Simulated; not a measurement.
# VBrO: parallel and opposed starts, part 2 of 3

Aim: find out whether VBrO carries moments, and which collinear order costs least.

Plane-wave spin-polarised DFT; first run at PBEsol with U = 2.56 eV on V d; each input names its own settings.

So far, largest site moment (μB): step 2 (start 1: ferro ++) 1.53; step 3 (run 2 (antiferro +−)) 1.50.

**4. Start 3: antiferro q=(1/2,0,0) +−+−**

Level of this step: PBEsol with U = 2.56 eV on V d; plane-wave spin-polarised DFT, collinear, default PAW files, self-consistent single point.

Wavevectors q are in fractions of the reciprocal vectors of the first cell as typed.

The shells start from the occupation matrices of the lowest run so far, in the hope that the orders share one orbital state.

The cell is doubled to 12 atoms to hold this order.

Input file input.yaml:

```yaml
crystal:
  lattice:
    - [6.76, 0.0, 0.0]
    - [0.0, 3.775, 0.0]
    - [0.0, 0.0, 8.425]
  atoms:
    - { symbol: V, position: [0.25, 0.5, 0.104], spin: 2.0 }
    - { symbol: V, position: [0.75, 0.5, 0.104], spin: -2.0 }
    - { symbol: V, position: [0.0, 0.0, 0.896], spin: 2.0 }
    - { symbol: V, position: [0.5, 0.0, 0.896], spin: -2.0 }
    - { symbol: Br, position: [0.0, 0.5, 0.328] }
    - { symbol: Br, position: [0.5, 0.5, 0.328] }
    - { symbol: Br, position: [0.25, 0.0, 0.672] }
    - { symbol: Br, position: [0.75, 0.0, 0.672] }
    - { symbol: O, position: [0.0, 0.5, 0.963] }
    - { symbol: O, position: [0.5, 0.5, 0.963] }
    - { symbol: O, position: [0.25, 0.0, 0.037] }
    - { symbol: O, position: [0.75, 0.0, 0.037] }
magnetization:
  spin_polarized: true
kpoints:
  mp_grid: { grid: [4, 8, 4] }
hamiltonian:
  xc: pbesol
  hubbard:
    occupation_matrices:
      a0_more:
        matrix:
          - [0.9302, 0.0, 0.0, -0.1925, 0.0]
          - [0.0, 0.2955, 0.0, 0.0, 0.0]
          - [0.0, 0.0, 0.1576, 0.0, 0.0]
          - [-0.1925, 0.0, 0.0, 0.3181, 0.0]
          - [0.0, 0.0, 0.0, 0.0, 0.991]
      a0_less:
        matrix:
          - [0.0976, 0.0, 0.0, 0.0531, 0.0]
          - [0.0, 0.216, 0.0, 0.0, 0.0]
          - [0.0, 0.0, 0.1071, 0.0, 0.0]
          - [0.0531, 0.0, 0.0, 0.1893, 0.0]
          - [0.0, 0.0, 0.0, 0.0, 0.0733]
      a1_more:
        matrix:
          - [0.9302, 0.0, 0.0, -0.1925, 0.0]
          - [0.0, 0.2955, 0.0, 0.0, 0.0]
          - [0.0, 0.0, 0.1576, 0.0, 0.0]
          - [-0.1925, 0.0, 0.0, 0.3181, 0.0]
          - [0.0, 0.0, 0.0, 0.0, 0.991]
      a1_less:
        matrix:
          - [0.0976, 0.0, 0.0, 0.0531, 0.0]
          - [0.0, 0.216, 0.0, 0.0, 0.0]
          - [0.0, 0.0, 0.1071, 0.0, 0.0]
          - [0.0531, 0.0, 0.0, 0.1893, 0.0]
          - [0.0, 0.0, 0.0, 0.0, 0.0733]
    sites:
      - { site: 0, l: d, u_eff: 2.56, starting_ns: [{ spin: up, occupation_matrix: a0_more }, { spin: down, occupation_matrix: a0_less }] }
      - { site: 1, l: d, u_eff: 2.56, starting_ns: [{ spin: up, occupation_matrix: a0_less }, { spin: down, occupation_matrix: a0_more }] }
      - { site: 2, l: d, u_eff: 2.56, starting_ns: [{ spin: up, occupation_matrix: a1_more }, { spin: down, occupation_matrix: a1_less }] }
      - { site: 3, l: d, u_eff: 2.56, starting_ns: [{ spin: up, occupation_matrix: a1_less }, { spin: down, occupation_matrix: a1_more }] }
    projectors: ortho-atomic
scf:
  occupations: { method: fermi_dirac, width: 0.1 }
  lower_state_search: "off"
checkpoint:
  write: ground.run
  compress: false
  write_wavefunctions: false
  write_every: 100000
```

Run with:

```
dft run input.yaml --threads 4 --pin off --max-ram 8192MiB --backend cpu --events-out ev --progress --plain --runs-dir out
```

Numbers of over 12 decimals in the logs are rounded to 6 here.

The log of the run:

```text
[...]
Crystal: 12 atoms, lattice volume = 214.998 Å³
Basis set: ecut = 420 eV, 4191 PW (Γ)
Bands: 68, of which v1, the nominal top of the filled ones, is band 52 counted from 1 (51 counted from 0)
Symmetry: 4 space group operations
[...]
k-points: 50 of 128
[...]
Starting moments: Σ|m| = 8 μB on 4 of 12 sites
[...]
Free energy (F): -24732.915869 eV
[...]
Internal energy: -24732.913586 eV  (E = F + TS)
E sigma→0 (E₀):  -24732.914727 eV
Entropy (-TS):   -0.002283 eV (-0.190 meV/atom)
Fermi energy:    7.189259 eV
[...]
--- Specified on-site occupations, and those of the state reported ---
  electrons in the specified blocks: 13.5028 specified, 13.4976 found
[...]
Occupation matrices written to <dir>
[key lines of the parts left out:]
SCF converged after 17 iterations
Magnetization: 0.0000 μB (52.0000 up, 52.0000 down)
```

It took 28 s on 4 threads of Arm Neoverse V1, shared host; peak memory 1.6 GiB; 1.8 min of CPU time.

Site moment by atom:

```tsv
atom	site moment (μB)
V1	1.51
V2	-1.51
V3	1.51
V4	-1.51
Br5	0.00
Br6	0.00
Br7	0.00
Br8	0.00
O9	-0.01
O10	0.01
O11	-0.01
O12	0.01
```

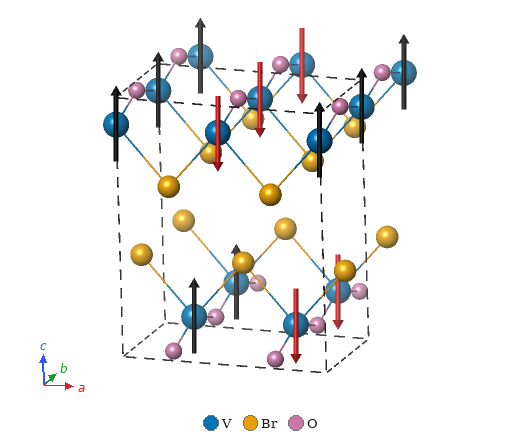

Site moment as arrows, the longest 1.51 μB. Up and down stand for the sign. Arrows give size and sign along the axis of quantisation, drawn up and down the page. The two directions have two colours. 1×2×1 cells are drawn. Some periodic images of atoms are drawn too.

The run ends antiferromagnetic, with moments up to 1.51 μB, 1.30 meV an atom above the first run in free energy.

**5. Order 4, typed as antiferro q=(0,1/2,0) +−+−**

The density is converged from the given moments; the state reached depends on that start.

The shells start from the occupation matrices of the lowest run so far, in the hope that the orders share one orbital state.

This order needs a doubled cell of 12 atoms.

This run holds the same structure in another cell (a 6.760 → 3.380 Å, b 3.775 → 7.550 Å).

input.yaml, the sections that differ from step 4:

```yaml
crystal:
  lattice:
    - [3.38, 0.0, 0.0]
    - [0.0, 7.55, 0.0]
    - [0.0, 0.0, 8.425]
  atoms:
    - { symbol: V, position: [0.5, 0.25, 0.104], spin: 2.0 }
    - { symbol: V, position: [0.5, 0.75, 0.104], spin: -2.0 }
    - { symbol: V, position: [0.0, 0.0, 0.896], spin: 2.0 }
    - { symbol: V, position: [0.0, 0.5, 0.896], spin: -2.0 }
    - { symbol: Br, position: [0.0, 0.25, 0.328] }
    - { symbol: Br, position: [0.0, 0.75, 0.328] }
    - { symbol: Br, position: [0.5, 0.0, 0.672] }
    - { symbol: Br, position: [0.5, 0.5, 0.672] }
    - { symbol: O, position: [0.0, 0.25, 0.963] }
    - { symbol: O, position: [0.0, 0.75, 0.963] }
    - { symbol: O, position: [0.5, 0.0, 0.037] }
    - { symbol: O, position: [0.5, 0.5, 0.037] }
kpoints:
  mp_grid: { grid: [8, 4, 4] }
# magnetization, hamiltonian, scf, checkpoint: as in step 4
```

The log of the run:

```text
[...]
Crystal: 12 atoms, lattice volume = 214.998 Å³
Basis set: ecut = 420 eV, 4187 PW (Γ)
Bands: 68, of which v1, the nominal top of the filled ones, is band 52 counted from 1 (51 counted from 0)
Symmetry: 4 space group operations
[...]
k-points: 50 of 128
[...]
Starting moments: Σ|m| = 8 μB on 4 of 12 sites
[...]
Free energy (F): -24732.960950 eV
[...]
Internal energy: -24732.959453 eV  (E = F + TS)
E sigma→0 (E₀):  -24732.960202 eV
Entropy (-TS):   -0.001497 eV (-0.125 meV/atom)
Fermi energy:    7.209745 eV
[...]
--- Specified on-site occupations, and those of the state reported ---
  electrons in the specified blocks: 13.5028 specified, 13.5051 found
[...]
Occupation matrices written to <dir>
[key lines of the parts left out:]
SCF converged after 17 iterations
Magnetization: 0.0000 μB (52.0000 up, 52.0000 down)
```

It took 28 s on 4 threads; peak memory 1.6 GiB.

The run ends antiferromagnetic, with moments up to 1.52 μB, 2.46 meV an atom below the first run in free energy.

**6. Order 5, typed as antiferro q=(1/2,1/2,0) +−+−**

To compare like with like, the orbital state of the lowest run so far is carried over.

The cell is doubled to 12 atoms to hold this order.

This run holds the same structure in another cell (a 3.380 → 6.760 Å, b 7.550 → 5.067 Å, γ 90.0 → 48.2°).

Input file input.yaml:

```yaml
crystal:
  lattice:
    - [6.76, 0.0, 0.0]
    - [3.38, 3.775, 0.0]
    - [0.0, 0.0, 8.425]
  atoms:
    - { symbol: V, position: [0.0, 0.5, 0.104], spin: 2.0 }
    - { symbol: V, position: [0.5, 0.5, 0.104], spin: -2.0 }
    - { symbol: V, position: [0.0, 0.0, 0.896], spin: 2.0 }
    - { symbol: V, position: [0.5, 0.0, 0.896], spin: -2.0 }
    - { symbol: Br, position: [0.75, 0.5, 0.328] }
    - { symbol: Br, position: [0.25, 0.5, 0.328] }
    - { symbol: Br, position: [0.25, 0.0, 0.672] }
    - { symbol: Br, position: [0.75, 0.0, 0.672] }
    - { symbol: O, position: [0.75, 0.5, 0.963] }
    - { symbol: O, position: [0.25, 0.5, 0.963] }
    - { symbol: O, position: [0.25, 0.0, 0.037] }
    - { symbol: O, position: [0.75, 0.0, 0.037] }
magnetization:
  spin_polarized: true
kpoints:
  mp_grid: { grid: [4, 8, 4] }
hamiltonian:
  xc: pbesol
  hubbard:
    occupation_matrices:
      a0_more:
        matrix:
          - [0.9318, 0.0, 0.0237, -0.1913, 0.0]
          - [0.0, 0.2867, 0.0, 0.0, -0.0138]
          - [0.0237, 0.0, 0.1547, -0.0096, 0.0]
          - [-0.1913, 0.0, -0.0096, 0.3187, 0.0]
          - [0.0, -0.0138, 0.0, 0.0, 0.9897]
      a0_less:
        matrix:
          - [0.0996, 0.0, 0.001, 0.0537, 0.0]
          - [0.0, 0.2211, 0.0, 0.0, -0.0023]
          - [0.001, 0.0, 0.1077, 0.0008, 0.0]
          - [0.0537, 0.0, 0.0008, 0.188, 0.0]
          - [0.0, -0.0023, 0.0, 0.0, 0.0782]
      a1_more:
        matrix:
          - [0.9318, 0.0, 0.0237, -0.1913, 0.0]
          - [0.0, 0.2867, 0.0, 0.0, -0.0138]
          - [0.0237, 0.0, 0.1547, -0.0096, 0.0]
          - [-0.1913, 0.0, -0.0096, 0.3187, 0.0]
          - [0.0, -0.0138, 0.0, 0.0, 0.9897]
      a1_less:
        matrix:
          - [0.0996, 0.0, 0.001, 0.0537, 0.0]
          - [0.0, 0.2211, 0.0, 0.0, -0.0023]
          - [0.001, 0.0, 0.1077, 0.0008, 0.0]
          - [0.0537, 0.0, 0.0008, 0.188, 0.0]
          - [0.0, -0.0023, 0.0, 0.0, 0.0782]
    sites:
      - { site: 0, l: d, u_eff: 2.56, starting_ns: [{ spin: up, occupation_matrix: a0_more }, { spin: down, occupation_matrix: a0_less }] }
      - { site: 1, l: d, u_eff: 2.56, starting_ns: [{ spin: up, occupation_matrix: a0_less }, { spin: down, occupation_matrix: a0_more }] }
      - { site: 2, l: d, u_eff: 2.56, starting_ns: [{ spin: up, occupation_matrix: a1_more }, { spin: down, occupation_matrix: a1_less }] }
      - { site: 3, l: d, u_eff: 2.56, starting_ns: [{ spin: up, occupation_matrix: a1_less }, { spin: down, occupation_matrix: a1_more }] }
    projectors: ortho-atomic
scf:
  occupations: { method: fermi_dirac, width: 0.1 }
  lower_state_search: "off"
checkpoint:
  write: ground.run
  compress: false
  write_wavefunctions: false
  write_every: 100000
```

The log of the run:

```text
Warning: crystal.symmetry: narrowed to the stabiliser of the occupation matrices — unitary ops 4 → 2, anti-unitary 4 → 2; lowered by the specified shells (site 0, l: d), (site 1, l: d), (site 2, l: d), (site 3, l: d); largest admitted image defect 4.4e-16, smallest excluded 4.7e-2 — at a splitting's scale: the group the occupation matrices' own texture admits
[...]
Free energy (F): -24732.961265 eV
[...]
Internal energy: -24732.960170 eV  (E = F + TS)
E sigma→0 (E₀):  -24732.960718 eV
Entropy (-TS):   -0.001095 eV (-0.091 meV/atom)
Fermi energy:    7.225319 eV
[...]
--- Specified on-site occupations, and those of the state reported ---
  electrons in the specified blocks: 13.5048 specified, 13.5063 found
[...]
Occupation matrices written to <dir>
[key lines of the parts left out:]
SCF converged after 17 iterations
Magnetization: 0.0000 μB (52.0000 up, 52.0000 down)
```

Run time: 38 s. Hardware: 4 threads; peak memory 1.9 GiB; 2.5 min of CPU time.

The run ends antiferromagnetic, with moments up to 1.51 μB, 2.48 meV an atom below the first run in free energy.

**7. Start 6: antiferro q=(0,1/2,0) +−+−**

An open shell under U can end in several orbital states, so this order is run again from the occupation matrices of the lowest run so far.

Input file input.yaml:

```yaml
crystal:
  lattice:
    - [3.38, 0.0, 0.0]
    - [0.0, 7.55, 0.0]
    - [0.0, 0.0, 8.425]
  atoms:
    - { symbol: V, position: [0.5, 0.25, 0.104], spin: 2.0 }
    - { symbol: V, position: [0.5, 0.75, 0.104], spin: -2.0 }
    - { symbol: V, position: [0.0, 0.0, 0.896], spin: 2.0 }
    - { symbol: V, position: [0.0, 0.5, 0.896], spin: -2.0 }
    - { symbol: Br, position: [0.0, 0.25, 0.328] }
    - { symbol: Br, position: [0.0, 0.75, 0.328] }
    - { symbol: Br, position: [0.5, 0.0, 0.672] }
    - { symbol: Br, position: [0.5, 0.5, 0.672] }
    - { symbol: O, position: [0.0, 0.25, 0.963] }
    - { symbol: O, position: [0.0, 0.75, 0.963] }
    - { symbol: O, position: [0.5, 0.0, 0.037] }
    - { symbol: O, position: [0.5, 0.5, 0.037] }
magnetization:
  spin_polarized: true
kpoints:
  mp_grid: { grid: [8, 4, 4] }
hamiltonian:
  xc: pbesol
  hubbard:
    occupation_matrices:
      a0_more:
        matrix:
          - [0.9337, 0.0, 0.0, -0.1889, 0.0004]
          - [0.0, 0.2897, 0.0012, 0.0, 0.0]
          - [0.0, 0.0012, 0.1536, 0.0, 0.0003]
          - [-0.1889, 0.0, 0.0, 0.3123, -0.0015]
          - [0.0004, 0.0, 0.0003, -0.0015, 0.9898]
      a0_less:
        matrix:
          - [0.1005, 0.0, 0.0, 0.0563, -0.0009]
          - [0.0, 0.2203, 0.0002, 0.0, 0.0]
          - [0.0, 0.0002, 0.108, 0.0, 0.0]
          - [0.0563, 0.0, 0.0, 0.1898, 0.0003]
          - [-0.0009, 0.0, 0.0, 0.0003, 0.0789]
      a1_more:
        matrix:
          - [0.9337, 0.0, 0.0, -0.1889, 0.0004]
          - [0.0, 0.2897, 0.0012, 0.0, 0.0]
          - [0.0, 0.0012, 0.1536, 0.0, 0.0003]
          - [-0.1889, 0.0, 0.0, 0.3123, -0.0015]
          - [0.0004, 0.0, 0.0003, -0.0015, 0.9898]
      a1_less:
        matrix:
          - [0.1005, 0.0, 0.0, 0.0563, -0.0009]
          - [0.0, 0.2203, 0.0002, 0.0, 0.0]
          - [0.0, 0.0002, 0.108, 0.0, 0.0]
          - [0.0563, 0.0, 0.0, 0.1898, 0.0003]
          - [-0.0009, 0.0, 0.0, 0.0003, 0.0789]
    sites:
      - { site: 0, l: d, u_eff: 2.56, starting_ns: [{ spin: up, occupation_matrix: a0_more }, { spin: down, occupation_matrix: a0_less }] }
      - { site: 1, l: d, u_eff: 2.56, starting_ns: [{ spin: up, occupation_matrix: a0_less }, { spin: down, occupation_matrix: a0_more }] }
      - { site: 2, l: d, u_eff: 2.56, starting_ns: [{ spin: up, occupation_matrix: a1_more }, { spin: down, occupation_matrix: a1_less }] }
      - { site: 3, l: d, u_eff: 2.56, starting_ns: [{ spin: up, occupation_matrix: a1_less }, { spin: down, occupation_matrix: a1_more }] }
    projectors: ortho-atomic
scf:
  occupations: { method: fermi_dirac, width: 0.1 }
  lower_state_search: "off"
checkpoint:
  write: ground.run
  compress: false
  write_wavefunctions: false
  write_every: 100000
```

The log of the run:

```text
[...]
Crystal: 12 atoms, lattice volume = 214.998 Å³
Basis set: ecut = 420 eV, 4187 PW (Γ)
Bands: 68, of which v1, the nominal top of the filled ones, is band 52 counted from 1 (51 counted from 0)
Symmetry: 2 space group operations
k-points: 68 of 128
[...]
Starting moments: Σ|m| = 8 μB on 4 of 12 sites
[...]
Free energy (F): -24732.960950 eV
[...]
Internal energy: -24732.959453 eV  (E = F + TS)
E sigma→0 (E₀):  -24732.960202 eV
Entropy (-TS):   -0.001497 eV (-0.125 meV/atom)
Fermi energy:    7.209721 eV
[...]
--- Specified on-site occupations, and those of the state reported ---
  electrons in the specified blocks: 13.5064 specified, 13.5051 found
[...]
Occupation matrices written to <dir>
[key lines of the parts left out:]
SCF converged after 17 iterations
Magnetization: 0.0000 μB (52.0000 up, 52.0000 down)
```

Wall time 36 s (4 threads); peak memory 1.9 GiB.

The run ends antiferromagnetic, with moments up to 1.52 μB, 2.46 meV an atom below the first run in free energy.

It ends on the same state as the earlier run of this order.

**8. Order 7, typed as ferro ++**

The same order again, its shells started from the orbital state of the lowest run.

Input file input.yaml:

```yaml
crystal:
  lattice:
    - [3.38, 0.0, 0.0]
    - [0.0, 3.775, 0.0]
    - [0.0, 0.0, 8.425]
  atoms:
    - { symbol: V, position: [0.5, 0.5, 0.104], spin: 2.0 }
    - { symbol: V, position: [0.0, 0.0, 0.896], spin: 2.0 }
    - { symbol: Br, position: [0.0, 0.5, 0.328] }
    - { symbol: Br, position: [0.5, 0.0, 0.672] }
    - { symbol: O, position: [0.0, 0.5, 0.963] }
    - { symbol: O, position: [0.5, 0.0, 0.037] }
magnetization:
  spin_polarized: true
kpoints:
  mp_grid: { grid: [8, 8, 4] }
hamiltonian:
  xc: pbesol
  hubbard:
    occupation_matrices:
      a0_more:
        matrix:
          - [0.9337, 0.0, 0.0, -0.1889, 0.0004]
          - [0.0, 0.2897, 0.0012, 0.0, 0.0]
          - [0.0, 0.0012, 0.1536, 0.0, 0.0003]
          - [-0.1889, 0.0, 0.0, 0.3123, -0.0015]
          - [0.0004, 0.0, 0.0003, -0.0015, 0.9898]
      a0_less:
        matrix:
          - [0.1005, 0.0, 0.0, 0.0563, -0.0009]
          - [0.0, 0.2203, 0.0002, 0.0, 0.0]
          - [0.0, 0.0002, 0.108, 0.0, 0.0]
          - [0.0563, 0.0, 0.0, 0.1898, 0.0003]
          - [-0.0009, 0.0, 0.0, 0.0003, 0.0789]
      a1_more:
        matrix:
          - [0.9337, 0.0, 0.0, -0.1889, 0.0004]
          - [0.0, 0.2897, 0.0012, 0.0, 0.0]
          - [0.0, 0.0012, 0.1536, 0.0, 0.0003]
          - [-0.1889, 0.0, 0.0, 0.3123, -0.0015]
          - [0.0004, 0.0, 0.0003, -0.0015, 0.9898]
      a1_less:
        matrix:
          - [0.1005, 0.0, 0.0, 0.0563, -0.0009]
          - [0.0, 0.2203, 0.0002, 0.0, 0.0]
          - [0.0, 0.0002, 0.108, 0.0, 0.0]
          - [0.0563, 0.0, 0.0, 0.1898, 0.0003]
          - [-0.0009, 0.0, 0.0, 0.0003, 0.0789]
    sites:
      - { site: 0, l: d, u_eff: 2.56, starting_ns: [{ spin: up, occupation_matrix: a0_more }, { spin: down, occupation_matrix: a0_less }] }
      - { site: 1, l: d, u_eff: 2.56, starting_ns: [{ spin: up, occupation_matrix: a1_more }, { spin: down, occupation_matrix: a1_less }] }
    projectors: ortho-atomic
scf:
  occupations: { method: fermi_dirac, width: 0.1 }
  lower_state_search: "off"
checkpoint:
  write: ground.run
  compress: false
  write_wavefunctions: false
  write_every: 100000
```

The log of the run:

```text
[...]
Crystal: 6 atoms, lattice volume = 107.499 Å³
Basis set: ecut = 420 eV, 2099 PW (Γ)
Bands: 34, of which v1, the nominal top of the filled ones, is band 26 counted from 1 (25 counted from 0)
Symmetry: 2 space group operations
k-points: 132 of 256
[...]
Starting moments: Σ|m| = 4 μB on 2 of 6 sites
[...]
Free energy (F): -12366.465728 eV
[...]
Internal energy: -12366.463315 eV  (E = F + TS)
E sigma→0 (E₀):  -12366.464521 eV
Entropy (-TS):   -0.002413 eV (-0.402 meV/atom)
Fermi energy:    7.174295 eV
[...]
--- Specified on-site occupations, and those of the state reported ---
  electrons in the specified blocks: 6.7532 specified, 6.7518 found
[...]
Occupation matrices written to <dir>
[key lines of the parts left out:]
SCF converged after 14 iterations
Magnetization: 4.0000 μB (28.0000 up, 24.0000 down)
```

Elapsed: 23 s, on 4 threads; peak memory 1.1 GiB.

The run ends ferromagnetic, with moments up to 1.53 μB.

It ends on the same state as the earlier run of this order.

(Continued in part 3 of 3.)

[Logs and program files are shortened in this print: banners, set-up blocks, solver, clock and traceback lines can be left out without a mark of their own.]

[Logs are printed without paths, hosts, clocks, repeated set-up lines and the standing remarks that a program may print on its own settings, such as how far it seeks lower states.]

[Hosts, paths, dates, database ids (printed as entryN), source tags and the programs' standing remarks are cut or masked in the printed files.]

[Where a cell is said to come from a database of computed structures, the database is the Materials Project.]
